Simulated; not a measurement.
# P_F in CaF₂: formation energy and charge states

P on an F site (P_F) in CaF₂ (Fm3̄m), in a supercell of 81 atoms. The energies are PBEsol results of an electronic-structure code. Formation energies are given with chemical potentials of the pure elements. For F that is the F-rich limit. Other conditions shift all charge states alike, by an amount that depends on the compounds of P too. The solid line is the lowest formation energy, dotted lines continue each charge state, and the slope is the charge.

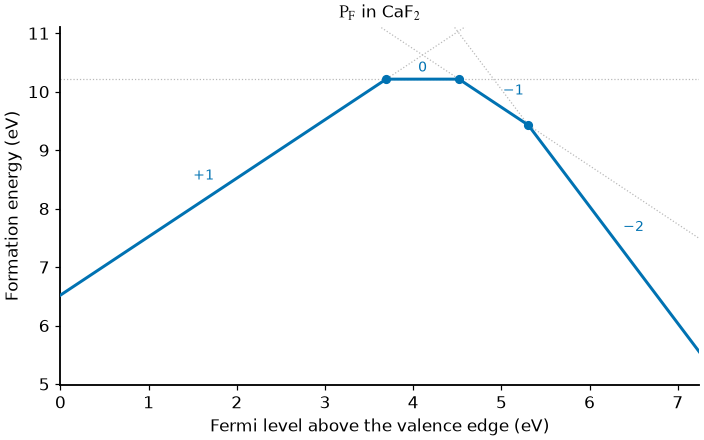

**Which charge state is the lowest with the Fermi level 2.9 eV above the valence edge, and what does the defect cost there?** +1, at 9.42 eV.

**Where is the level ε(0/−1)?** 4.52 eV above the valence edge, which is 2.73 eV below the conduction edge.

Charge states from +1 to −2 were run. The corrections for finite cell size reach 0.52 eV. PBEsol gives a gap of 7.25 eV, probably less than the measured one, and it can misplace deep levels by an eV or more. P is taken from the pure element. If one of its compounds is more stable under these conditions, the defect costs more, by the same amount in every charge state.

Unless a measurement is named, the values are calculated.

Wall times in the study that this comes from, which may hold more runs than are used here, all on 4 threads of Arm Neoverse V2, shared host:

| run | level | formula | atoms | charge | k-mesh | cutoff | runs | wall time |
| --- | --- | --- | --- | --- | --- | --- | --- | --- |
| relaxation of atoms | PBEsol | Ca27PF53 | 81 | -2 | 1×1×1 | 420 eV | 1 | 4.6 min |
| relaxation of atoms | PBEsol, spin-polarised | Ca27PF53 | 81 | -1 | 1×1×1 | 420 eV | 1 | 6.1 min |
| relaxation of atoms | PBEsol | Ca27PF53 | 81 | 0 | 1×1×1 | 420 eV | 1 | 6.5 min |
| relaxation of atoms | PBEsol, spin-polarised | Ca27PF53 | 81 | 0 | 1×1×1 | 420 eV | 1 | 5.5 min |
| relaxation of atoms | PBEsol, spin-polarised | Ca27PF53 | 81 | +1 | 1×1×1 | 420 eV | 2 | 3.6 to 21 min each |
| relaxation of atoms | PBEsol | CaF2 | 81 | 0 | 1×1×1 | 420 eV | 1 | 24 s |
| SCF and bands | PBEsol | CaF2 | 3 | 0 | 9×9×9 | 420 eV | 2 | 0.87 to 0.9 s each |
| SCF, from a saved state | PBEsol | Ca27PF53 | 81 | -2 | 2×2×2 | 420 eV | 1 | 2.3 min |
| SCF, from a saved state | PBEsol | Ca27PF53 | 81 | 0 | 2×2×2 | 420 eV | 5 | 2.4 to 13 min each |
| SCF and fields at the nuclei, from a saved state | PBEsol, spin-polarised | Ca27PF53 | 81 | -1 | 2×2×2 | 420 eV | 1 | 4.6 min |
| SCF and fields at the nuclei, from a saved state | PBEsol, spin-polarised | Ca27PF53 | 81 | 0 | 2×2×2 | 420 eV | 1 | 4.8 min |
| SCF and fields at the nuclei, from a saved state | PBEsol, spin-polarised | Ca27PF53 | 81 | +1 | 2×2×2 | 420 eV | 2 | 4.2 to 4.5 min each |
| SCF | PBEsol | CaF2 | 81 | 0 | 2×2×2 | 420 eV | 1 | 40 s |
| place-levels (post-processing) | PBEsol | Ca27PF53 | 81 | 0 | – | – | 1 | 0.78 s |

Each time is that of one step. Some steps read the files of earlier runs, which need not all be listed here.
